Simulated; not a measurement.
# NaVS2: which magnetic order is lowest

Aim: find out whether NaVS2 carries moments, and which collinear order costs least.

Calculated with an electronic-structure code; PBEsol with U = 3.2 eV on V d; plane-wave spin-polarised DFT, collinear, PAW, self-consistent single point; PAW set soft_1.

## Step 1: Set-up

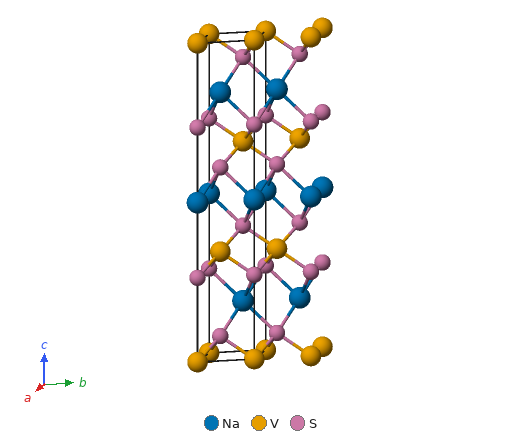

The cell as given, slightly off an axis (sodium blue, vanadium orange, sulfur pink). 1×2×1 cells are drawn. This picture shows the conventional cell, with its axes. Bonds to atoms that aren't drawn are left out. Some periodic images of atoms are drawn too.

## Step 2: Start 1: ferro +

The density is converged from the given moments; the state reached depends on that start.

All moments start parallel, the simplest order.

Input file input.yaml:

```yaml
crystal:
  lattice:
    - [1.7993010104, 1.0388269227, 6.4610546979]
    - [-1.7993010104, 1.0388269227, 6.4610546979]
    - [0.0, -2.0776538454, 6.4610546979]
  atoms:
    - { symbol: Na, position: [0.5, 0.5, 0.5] }
    - { symbol: V, position: [0.0, 0.0, 0.0], spin: 2.0 }
    - { symbol: S, position: [0.26437887, 0.26437887, 0.26437887] }
    - { symbol: S, position: [0.73562113, 0.73562113, 0.73562113] }
magnetization:
  spin_polarized: true
kpoints:
  mp_grid: { grid: [10, 10, 10] }
hamiltonian:
  xc: pbesol
  hubbard:
    sites: [{ species: V, l: d, u_eff: 3.2 }]
    projectors: ortho-atomic
  pseudopotentials: { kind: paw, paw: { folder: soft_1 }, xc_functional: pbe }
scf:
  occupations: { method: fermi_dirac, width: 0.05 }
checkpoint:
  write: ground.run
  compress: false
  write_wavefunctions: false
  write_every: 100000
```

Started as:

```
$ dft run input.yaml --threads 4 --pin off --max-ram 8192MiB --backend cpu --events-out ev --progress --plain --runs-dir out
```

Numbers of over 12 decimals in the logs are rounded to 6 here.

Log:

```text
basis.fft_grid_basis auto: the FFT boxes are laid along the combinations [[1, 0, -1], [0, 1, -1], [0, 0, 1]] of the cell's own vectors, 3.599, 3.599 and 6.787 Å long. The dense box has 25×25×48 points. Along the cell's own vectors, as sized, it would have 48×48×48, 3.69 times as many. Of the 12 symmetry operations that the crystal satisfies within crystal.symmetry.tolerance (time reversal apart; of a slab, those that [...]
Engine: dft, x86_64-unknown-linux-gnu
Pseudopotentials: kind: paw
Pseudopotential: Na, paw, valence charge 9, recommended cutoff 420 eV (normal), soft_1/Na.paw
Pseudopotential: V, paw, valence charge 13, recommended cutoff 420 eV (normal), soft_1/V.paw
Pseudopotential: S, paw, valence charge 6, recommended cutoff 420 eV (normal), soft_1/S.paw
Functional definition: PBEsol
  exchange = pbesol_x
  correlation = pbesol_c
Crystal: 4 atoms, lattice volume = 72.461 Å³
Basis set: ecut = 420 eV, 1407 PW (Γ), FFT grids on a1−a3, a2−a3, a3
Bands: 22, of which v1, the nominal top of the filled ones, is band 17 counted from 1 (16 counted from 0)
Symmetry: 12 space group operations
Space group: R-3m (ITA 166), of the structure as read, at distance tolerance 4.2e-5 Å
Magnetic group: BNS 166.97 (UNI 1327), of the structure as read, at distance tolerance 4.2e-5 Å
k-points: 116 of 1000
Non-local potential: Na, projectors of the file, l = 0: 3, l = 1: 2, l = 2: 1
Non-local potential: V, projectors of the file, l = 0: 3, l = 1: 2, l = 2: 3, l = 3: 1
Non-local potential: S, projectors of the file, l = 0: 2, l = 1: 2, l = 2: 1
PAW form: soft (Blöchl's): semilocal exchange-correlation on the pseudo side does not see the compensation charge
PAW frozen core: Na, regenerated for the run's functional, and the local potential with it (the file was generated under x = pbe(κ = 0.804, μ = 0.219515), c = pbe(β = 0.066725))
PAW frozen core: V, regenerated for the run's functional, and the local potential with it (the file was generated under x = pbe(κ = 0.804, μ = 0.219515), c = pbe(β = 0.066725))
PAW frozen core: S, regenerated for the run's functional, and the local potential with it (the file was generated under x = pbe(κ = 0.804, μ = 0.219515), c = pbe(β = 0.066725))
PAW one-centre angular grid: Na, 110 points (default); XC on 64 Gauss nodes
PAW one-centre angular grid: V, 590 points (default); XC on 64 Gauss nodes
PAW one-centre angular grid: S, 110 points (default); XC on 64 Gauss nodes
Initial density: superposition of atomic densities (chi_scale 0.1, normalization cell, long waves kept (reshape's long-wave potential 0.16 eV rms))
Starting moments: Σ|m| = 2 μB on 1 of 4 sites
Initial wavefunctions: pseudopotential atomic-orbital guess
Functional: x = pbesol(κ = 0.804, μ = 0.123457), c = pbesol(β = 0.046)
SCF iter   1: F=—  HF=-6132.536027 eV  |F-HF|=—  |Δ(HF+E_count)|=         —  Δρ=2.78e-2 (↑2.78e-2 ↓2.72e-2)  dr2=2.05e0  dr2_m=1.18e-1  M=2.000 μB ∫|m|=2.427 μB  β_m=1.00  ethr=3.10e-3  ⟨swp⟩=5.9  Hψ=24325  notcnv=0
preconditioner: auto → Kerker (q_TF=auto, 2.405 Å⁻¹)  [metal: Δε(μ)=0.001 eV  Ē_g=7.832 eV  σ=0.050 eV  W_gap=0.01  n_scr=22 (ndim 8)  ℏωp=18.5 eV  f_vac=0.000  D(μ)=5.52/eV (n_scr^D=60)]
spin=Collinear: Kerker preconditioning applied to the charge; magnetization (m = ρ↑ − ρ↓) channel mixes plain (no charge-response kernel on spin).
SCF iter   2: F=—  HF=-6132.565453 eV  |F-HF|=—  |Δ(HF+E_count)|=   2.94e-2  Δρ=1.78e-2 (↑1.78e-2 ↓1.62e-2)  dr2=9.44e-1  dr2_m=1.50e-2  M=2.000 μB ∫|m|=2.690 μB  β_m=1.00  ethr=3.10e-3  ⟨swp⟩=2.5  Hψ=8666  notcnv=0  defer=124
SCF iter   3: F=—  HF=-6132.438086 eV  |F-HF|=—  |Δ(HF+E_count)|=   1.27e-1  Δρ=7.25e-3 (↑7.25e-3 ↓6.31e-3)  dr2=2.59e-1  dr2_m=1.85e-3  M=2.000 μB ∫|m|=2.776 μB  β_m=1.00  ethr=2.78e-3  ⟨swp⟩=2.1  Hψ=8906  notcnv=0  defer=123
SCF iter   4: F=—  HF=-6132.453346 eV  |F-HF|=—  |Δ(HF+E_count)|=   1.53e-2  Δρ=5.07e-3 (↑5.07e-3 ↓4.89e-3)  dr2=7.28e-2  dr2_m=4.54e-4  M=2.000 μB ∫|m|=2.794 μB  β_m=1.00  ethr=7.63e-4  ⟨swp⟩=2.4  Hψ=9580  notcnv=0  defer=125
SCF iter   5: F=—  HF=-6132.474925 eV  |F-HF|=—  |Δ(HF+E_count)|=   2.16e-2  Δρ=2.12e-3 (↑2.12e-3 ↓1.82e-3)  dr2=6.61e-3  dr2_m=4.91e-4  M=2.000 μB ∫|m|=2.824 μB  β_m=1.00  ethr=2.14e-4  ⟨swp⟩=2.5  Hψ=10196  notcnv=0  defer=119
SCF iter   6: F=—  HF=-6132.504847 eV  |F-HF|=—  |Δ(HF+E_count)|=   2.99e-2  Δρ=2.27e-3 (↑2.27e-3 ↓1.36e-3)  dr2=4.38e-3  dr2_m=5.58e-4  M=2.000 μB ∫|m|=2.821 μB  β_m=1.00  ethr=1.94e-5  ⟨swp⟩=2.1  Hψ=6060  notcnv=0  defer=117
SCF iter   7: F=—  HF=-6132.527259 eV  |F-HF|=—  |Δ(HF+E_count)|=   2.24e-2  Δρ=2.73e-3 (↑2.73e-3 ↓6.36e-4)  dr2=3.56e-3  dr2_m=1.04e-3  M=2.000 μB ∫|m|=2.795 μB  β_m=0.30  ethr=1.29e-5  ⟨swp⟩=2.0  Hψ=9721  notcnv=0  defer=117
SCF iter   8: F=—  HF=-6132.545826 eV  |F-HF|=—  |Δ(HF+E_count)|=   1.86e-2  Δρ=2.70e-3 (↑2.70e-3 ↓9.83e-4)  dr2=4.17e-3  dr2_m=1.56e-3  M=2.000 μB ∫|m|=2.812 μB  β_m=1.00  ethr=1.05e-5  ⟨swp⟩=2.0  Hψ=9877  notcnv=0  defer=117
SCF iter   9: F=—  HF=-6132.563693 eV  |F-HF|=—  |Δ(HF+E_count)|=   1.79e-2  Δρ=3.42e-3 (↑3.42e-3 ↓7.75e-4)  dr2=2.63e-3  dr2_m=2.08e-3  M=2.000 μB ∫|m|=2.772 μB  β_m=0.30  ethr=1.05e-5  ⟨swp⟩=1.7  Hψ=7188  notcnv=0  defer=117
SCF iter  10: F=—  HF=-6132.590440 eV  |F-HF|=—  |Δ(HF+E_count)|=   2.67e-2  Δρ=7.39e-3 (↑7.39e-3 ↓9.33e-4)  dr2=1.51e-2  dr2_m=8.64e-3  M=2.000 μB ∫|m|=2.716 μB  β_m=0.30  ethr=7.73e-6  ⟨swp⟩=1.4  Hψ=5417  notcnv=0  defer=117
[...]
spin-set hold released at iteration 15 (site moments' squared step at or under half its running peak, from the soft ceiling on): the magnetisation degrees of freedom join the quasi-Newton model from the next iteration; the mixer history was flushed
[...]
SCF iter  19: F=—  HF=-6132.912084 eV  |F-HF|=—  |Δ(HF+E_count)|=   9.60e-4  Δρ=3.66e-4 (↑3.66e-4 ↓1.21e-4)  dr2=1.85e-4  dr2_m=1.97e-5  M=2.000 μB ∫|m|=2.317 μB  β_m=0.90  ethr=2.35e-6  ⟨swp⟩=2.1  Hψ=8645  notcnv=0  defer=116
SCF iter  20: F=—  HF=-6132.912123 eV  |F-HF|=—  |Δ(HF+E_count)|=   3.96e-5  Δρ=4.24e-5 (↑4.24e-5 ↓3.08e-5)  dr2=6.99e-6  dr2_m=2.82e-7  M=2.000 μB ∫|m|=2.315 μB  β_m=0.95  ethr=5.43e-7  ⟨swp⟩=2.1  Hψ=7229  notcnv=0  defer=116
SCF iter  21: F=—  HF=-6132.912124 eV  |F-HF|=—  |Δ(HF+E_count)|=   7.71e-7  Δρ=1.69e-5 (↑1.69e-5 ↓1.49e-5)  dr2=1.53e-6  dr2_m=3.98e-9  M=2.000 μB ∫|m|=2.315 μB  β_m=0.98  ethr=2.06e-8  ⟨swp⟩=2.3  Hψ=6937  notcnv=0  defer=116
SCF iter  22: F=—  HF=-6132.912124 eV  |F-HF|=—  |Δ(HF+E_count)|=   2.51e-7  Δρ=7.18e-6 (↑7.18e-6 ↓5.59e-6)  dr2=3.33e-7  dr2_m=1.76e-9  M=2.000 μB ∫|m|=2.315 μB  β_m=0.99  ethr=4.49e-9  ⟨swp⟩=2.0  Hψ=6590  notcnv=0  defer=116
SCF iter  23: F=-6132.912124 eV  HF=-6132.912124 eV  |F-HF|=4.44e-8  |Δ(HF+E_count)|=   4.66e-8  Δρ=3.59e-6 (↑3.59e-6 ↓2.49e-6)  dr2=5.32e-8  dr2_m=6.26e-10  M=2.000 μB ∫|m|=2.315 μB  ethr=2.94e-10  ⟨swp⟩=1.6  Hψ=12233  notcnv=0
SCF 1 converged in 23 iterations: F = -6132.912124 eV  dr2 = 5.32e-8
  greatest PAW one-centre occupation: 1.000 electrons in one spin orbital (limit 2), on the V atom at site 1 (counted from 0), in its partial waves of l = 0
Symmetry: 4 space group operations
k-points: 282 of 1000
Initial density: read from a saved state, or passed on in memory by an earlier SCF of this step, an earlier step, the calling program or the single point that the run made first
Starting moments: Σ|m| = 2 μB on 1 of 4 sites; this step starts from the density that it was given
Initial wavefunctions: those read from a saved state, or passed on in memory by an earlier step or the calling program
iter 1 solved again at ethr=1.56e-10 eV; its pass at ethr=2.94e-6 eV (dr2=5.30e-8 eV) is discarded
SCF iter   1: F=—  HF=-6132.912124 eV  |F-HF|=—  |Δ(HF+E_count)|=         —  Δρ=3.60e-6 (↑3.60e-6 ↓2.50e-6)  dr2=5.26e-8  dr2_m=6.25e-10  M=2.000 μB ∫|m|=2.315 μB  ethr=1.56e-10  ⟨swp⟩=1.0  Hψ=72198  notcnv=0
preconditioner: auto → Resta (q_TF=auto, 2.405 Å⁻¹)  ε∞=6.3  [insulator: Δε(μ)=1.272 eV  Ē_g=8.044 eV  σ=0.050 eV  W_gap=1.00  n_scr=22 (ndim 8)  ℏωp=18.5 eV  f_vac=0.002  D(μ)=0.00/eV (n_scr^D=0)  ε∞_Penn≈6.3]
spin=Collinear: Resta preconditioning applied to the charge; magnetization (m = ρ↑ − ρ↓) channel mixes plain (no charge-response kernel on spin).
SCF iter   2: F=—  HF=-6132.912122 eV  |F-HF|=—  |Δ(HF+E_count)|=   1.21e-6  Δρ=3.00e-5 (↑3.00e-5 ↓1.49e-5)  dr2=9.06e-7  dr2_m=1.11e-7  M=2.000 μB ∫|m|=2.315 μB  ethr=2.94e-6  ⟨swp⟩=1.0  Hψ=54110  notcnv=0
SCF iter   3: F=—  HF=-6132.912123 eV  |F-HF|=—  |Δ(HF+E_count)|=   9.77e-7  Δρ=5.16e-6 (↑5.16e-6 ↓2.47e-6)  dr2=8.43e-8  dr2_m=2.21e-9  M=2.000 μB ∫|m|=2.315 μB  ethr=2.94e-10  ⟨swp⟩=2.0  Hψ=31215  notcnv=0
SCF iter   4: F=-6132.912124 eV  HF=-6132.912124 eV  |F-HF|=6.00e-10  |Δ(HF+E_count)|=   2.29e-7  Δρ=7.02e-7 (↑7.02e-7 ↓5.64e-7)  dr2=7.86e-10  dr2_m=8.05e-11  M=2.000 μB ∫|m|=2.315 μB  ethr=2.94e-10  ⟨swp⟩=1.0  Hψ=27072  notcnv=0
an SCF along what the orbitals of the run's state read of its open shells (or to have them read: on a GPU, or by another smearing), with 8 of the crystal's symmetry operations given up (282 k-points in place of 116), reached no lower state that the run goes on to. This is no proof of a minimum
SCF converged after 23 iterations
Magnetization: 2.0000 μB (18.0000 up, 16.0000 down)
Absolute magnetization: 2.3146 μB (∫|ρ↑−ρ↓|, with the PAW one-centre terms)
Spin contamination: 0.0424 ħ² per cell (⟨S²⟩ above its minimum at these occupations)
Per-site moments (μB) at R_I (Å): [(-0.0036592, 1.159688), (1.826567, 1.019053), (-0.057387, 1.019053), (-0.057387, 1.019053)]
Free energy (F): -6132.912124 eV
Harris-Foulkes:  -6132.912124 eV  (|F-HF|=4.44e-8)
Internal energy: -6132.912123 eV  (E = F + TS)
E sigma→0 (E₀):  -6132.912123 eV
Entropy (-TS):   -0.000000 eV (-0.000 meV/atom)
Fermi energy:    7.652608 eV
--- Per-component energies (eV) ---
  E_band       = -432.944032
  E_kinetic    = 620.529595
  E_local      = -3152.926093  (includes V_loc(G=0)·N_el)
  E_nonlocal   = 430.610681
  E_hartree    = 1178.394131
  E_xc         = -327.358178
  E_vxc        = -358.200785  (∫ρ·V_xc dr)
  E_hubbard    = 1.832992  (on-site DFT+U / exact-exchange correction)
  E_vhub       = -1.931401  (the Hubbard potential's part of the band-sum identity)
  E_paw        = -2566.911190  (= ΣΔE_a)
  E_vpaw       = -327.822988  (= ΣTr[D̂ρ^β])
  E_aug_tail   = 0.001101  (compensation charges beyond the density's cutoff)
  E_ewald      = -2317.413434
  E_core_change = 0.328272  (= ΣΔE_core)
  E_smearing   = -0.000000  (= −TS)
  E_closure    = 0.000000  (closes the sum)
  Σ components = -6132.912124   (vs F -6132.912124, Δ=0.00e0)
Occupation matrices written to <dir>
```

Wall time 35 s (4 threads of Intel Xeon Platinum 8488C (Sapphire Rapids), shared host); peak memory 2.2 GiB.

Site moment by atom:

| atom | site moment (μB) |
| --- | --- |
| Na1 | 0.00 |
| V2 | 1.83 |
| S3 | -0.06 |
| S4 | -0.06 |

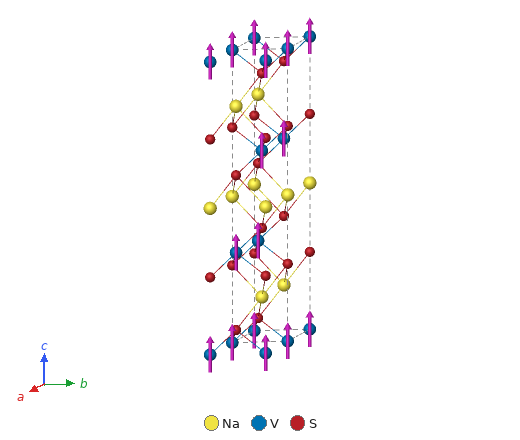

Site moment as arrows, the longest 1.83 μB. Up and down stand for the sign. Arrows give size and sign along the axis of quantisation, drawn up and down the page. Bonds to atoms that aren't drawn are left out. 2×1×1 conventional cells are drawn. Some periodic images of atoms are drawn too.

The run ends ferromagnetic, with moments up to 1.83 μB.

## Step 3: Start 2: antiferro q=(0,0,1/2) +−

Wavevectors q are in fractions of the reciprocal vectors of the first cell as typed.

Now an order with opposed moments, at the same cutoff and smearing.

The shells start from the occupation matrices of the lowest run so far, in the hope that the orders share one orbital state.

The cell is doubled to 8 atoms to hold this order.

Input file input.yaml:

```yaml
crystal:
  lattice:
    - [1.7993010104, 1.0388269227, 6.4610546979]
    - [-1.7993010104, 1.0388269227, 6.4610546979]
    - [0.0, -4.1553076908, 12.9221093958]
  atoms:
    - { symbol: Na, position: [0.5, 0.5, 0.25] }
    - { symbol: Na, position: [0.5, 0.5, 0.75] }
    - { symbol: V, position: [0.0, 0.0, 0.0], spin: 2.0 }
    - { symbol: V, position: [0.0, 0.0, 0.5], spin: -2.0 }
    - { symbol: S, position: [0.26437887, 0.26437887, 0.132189435] }
    - { symbol: S, position: [0.26437887, 0.26437887, 0.632189435] }
    - { symbol: S, position: [0.73562113, 0.73562113, 0.367810565] }
    - { symbol: S, position: [0.73562113, 0.73562113, 0.867810565] }
magnetization:
  spin_polarized: true
kpoints:
  mp_grid: { grid: [10, 10, 5] }
hamiltonian:
  xc: pbesol
  hubbard:
    occupation_matrices:
      a1_more:
        matrix:
          - [0.1094, 0.0, 0.0, 0.0, 0.0]
          - [0.0, 0.6432, 0.0, 0.0, 0.3023]
          - [0.0, 0.0, 0.6432, 0.3023, 0.0]
          - [0.0, 0.0, 0.3023, 0.7114, 0.0]
          - [0.0, 0.3023, 0.0, 0.0, 0.7114]
      a1_less:
        matrix:
          - [0.0672, 0.0, 0.0, 0.0, 0.0]
          - [0.0, 0.1854, 0.0, 0.0, -0.0909]
          - [0.0, 0.0, 0.1854, -0.0909, 0.0]
          - [0.0, 0.0, -0.0909, 0.1208, 0.0]
          - [0.0, -0.0909, 0.0, 0.0, 0.1208]
    sites:
      - { site: 2, l: d, u_eff: 3.2, starting_ns: [{ spin: up, occupation_matrix: a1_more }, { spin: down, occupation_matrix: a1_less }] }
      - { site: 3, l: d, u_eff: 3.2, starting_ns: [{ spin: up, occupation_matrix: a1_less }, { spin: down, occupation_matrix: a1_more }] }
    projectors: ortho-atomic
  pseudopotentials: { kind: paw, paw: { folder: soft_1 }, xc_functional: pbe }
scf:
  occupations: { method: fermi_dirac, width: 0.05 }
  lower_state_search: "off"
checkpoint:
  write: ground.run
  compress: false
  write_wavefunctions: false
  write_every: 100000
```

Log:

```text
[...]
Crystal: 8 atoms, lattice volume = 144.921 Å³
Basis set: ecut = 420 eV, 2815 PW (Γ)
Bands: 44, of which v1, the nominal top of the filled ones, is band 34 counted from 1 (33 counted from 0)
Symmetry: 4 space group operations
[...]
k-points: 141 of 500
[...]
Starting moments: Σ|m| = 4 μB on 2 of 8 sites
Starting magnetic order: antiferromagnet; a translation exchanges its spin sublattices: spin-degenerate at every k-point
[...]
SCF iter   1: F=—  HF=-12266.494495 eV  |F-HF|=—  |Δ(HF+E_count)|=         —  Δρ=3.63e-2 (↑3.63e-2 ↓3.63e-2)  dr2=4.55e0  dr2_m=6.20e-1  M=0.000 μB ∫|m|=4.359 μB  β_m=1.00  ethr=3.10e-3  ⟨swp⟩=6.9  Hψ=25544  notcnv=0  defer=17
[...]
SCF iter   5: F=—  HF=-12265.772382 eV  |F-HF|=—  |Δ(HF+E_count)|=   1.99e-2  Δρ=1.22e-3 (↑1.22e-3 ↓1.22e-3)  dr2=5.69e-3  dr2_m=2.70e-4  M=0.000 μB ∫|m|=4.569 μB  β_m=0.30  ethr=7.02e-5  ⟨swp⟩=2.0  Hψ=11735  notcnv=0  defer=257
[...]
spin-set hold released at iteration 5 (site moments contracting): the magnetisation degrees of freedom join the quasi-Newton model from the next iteration; the mixer history was flushed
SCF iter   6: F=—  HF=-12265.788886 eV  |F-HF|=—  |Δ(HF+E_count)|=   1.65e-2  Δρ=9.73e-4 (↑9.73e-4 ↓9.73e-4)  dr2=2.39e-3  dr2_m=3.64e-4  M=0.000 μB ∫|m|=4.555 μB  β_m=0.65  ethr=8.36e-6  ⟨swp⟩=1.7  Hψ=6430  notcnv=0  defer=253
[...]
SCF iter  19: F=-12265.810002 eV  HF=-12265.810002 eV  |F-HF|=2.90e-9  |Δ(HF+E_count)|=   2.08e-6  Δρ=3.52e-6 (↑3.52e-6 ↓3.52e-6)  dr2=2.83e-8  dr2_m=6.30e-9  M=0.000 μB ∫|m|=4.495 μB  ethr=1.47e-10  ⟨swp⟩=1.8  Hψ=19749  notcnv=0
SCF 1 converged in 19 iterations: F = -12265.810002 eV  dr2 = 2.83e-8
[...]
SCF converged after 19 iterations
Magnetization: 0.0000 μB (34.0000 up, 34.0000 down)
Absolute magnetization: 4.4911 μB (∫|ρ↑−ρ↓|, with the PAW one-centre terms)
[...]
Per-site moments (μB) at R_I (Å): [(-8.43115434197776e-17, 1.159688), (5.115817094788496e-18, 1.159688), (1.776466, 1.019053), (-1.776466, 1.019053), (-0.018463, 1.019053), (0.018463, 1.019053), (0.018463, 1.019053), (-0.018463, 1.019053)]
Free energy (F): -12265.810002 eV
[...]
Internal energy: -12265.810001 eV  (E = F + TS)
E sigma→0 (E₀):  -12265.810001 eV
Entropy (-TS):   -0.000000 eV (-0.000 meV/atom)
Fermi energy:    7.647585 eV
[...]
--- Specified on-site occupations, and those of the state reported ---
  electrons in the specified blocks: 6.9964 specified, 6.9935 found
  site 3 (l=d) ↓: largest change of an orbital's occupation 0.1005; electrons 2.8186 specified, 2.7905 found; spectral distance 0.0171
  site 2 (l=d) ↑: largest change of an orbital's occupation 0.1005; electrons 2.8186 specified, 2.7905 found; spectral distance 0.0171
[...]
Occupation matrices written to <dir>
```

Run time: 16 s. Hardware: 4 threads; peak memory 1.6 GiB.

Site moment by atom:

```csv
atom,site moment (μB)
Na1,0.00
Na2,0.00
V3,1.78
V4,-1.78
S5,-0.02
S6,0.02
S7,0.02
S8,-0.02
```

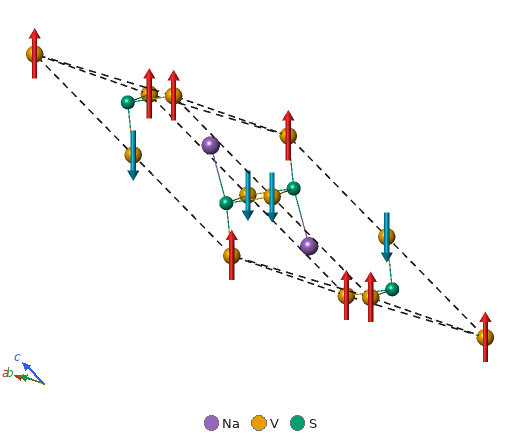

Site moment as arrows, the longest 1.78 μB. Up and down stand for the sign. Arrows give size and sign along the axis of quantisation, drawn up and down the page. The two directions have two colours. Bonds to atoms that aren't drawn are left out. Some periodic images of atoms are drawn too.

The run ends antiferromagnetic, with moments up to 1.78 μB, 1.78 meV an atom above the first run in free energy.

## Step 4: The states side by side

Lowest of the starts tried; no proof of the ground state. Ranking, by row:

| typed order | final state | order kept | energy over the lowest (meV an atom) | energy (meV a magnetic atom) | largest moment (μB) | net moment (μB a cell) | atoms |
| --- | --- | --- | --- | --- | --- | --- | --- |
| ferro + | ferromagnetic | yes | 0 | 0 | 1.827 | 2 | 4 |
| antiferro q=(0,0,1/2) +- | antiferromagnetic | yes | 1.781 | 7.123 | 1.776 | 0 | 8 |

## Step 5: Outcome

| Quantity | Value |
| --- | --- |
| lowest state found | ferromagnetic (typed ferro +) |
| largest site moment in that state | 1.83 μB |
| net moment a cell in that state | 2 μB |
| next state | antiferromagnetic, 7.12 meV a magnetic atom higher |

In words: Of the runs that finished, the ferromagnetic state from the start «ferro +» lies lowest, with moments up to 1.83 μB, 7.1 meV a magnetic atom below the next, an antiferromagnetic state. The moments on V change by no more than 3 % between the orders, so they keep their size. A coupling run on the lowest state with moments reads a negative rotation (-2.1 meV a cell at q = (0.40, -0.50, -0.40) of its cell, a point of a coarse mesh), so another order, collinear or not, may lie lower; for orders in the ranking the self-consistent energies outweigh this reading.

To bear in mind: Only 2 distinct collinear end states were compared; further patterns, canted and longer-period orders are not in the ranking. The cell is a computed entry of a database, at its computed volume; whether it is the phase that this substance takes at low temperature was not checked, so the results belong to this structure alone.

[Logs and program files are shortened in this print: banners, set-up blocks, solver, clock and traceback lines can be left out without a mark of their own.]

[Logs are printed without paths, hosts, clocks, repeated set-up lines and the standing remarks that a program may print on its own settings, such as how far it seeks lower states.]

[Hosts, paths, dates, database ids (printed as entryN), source tags and the programs' standing remarks are cut or masked in the printed files.]

[Where a cell is said to come from a database of computed structures, the database is the Materials Project.]
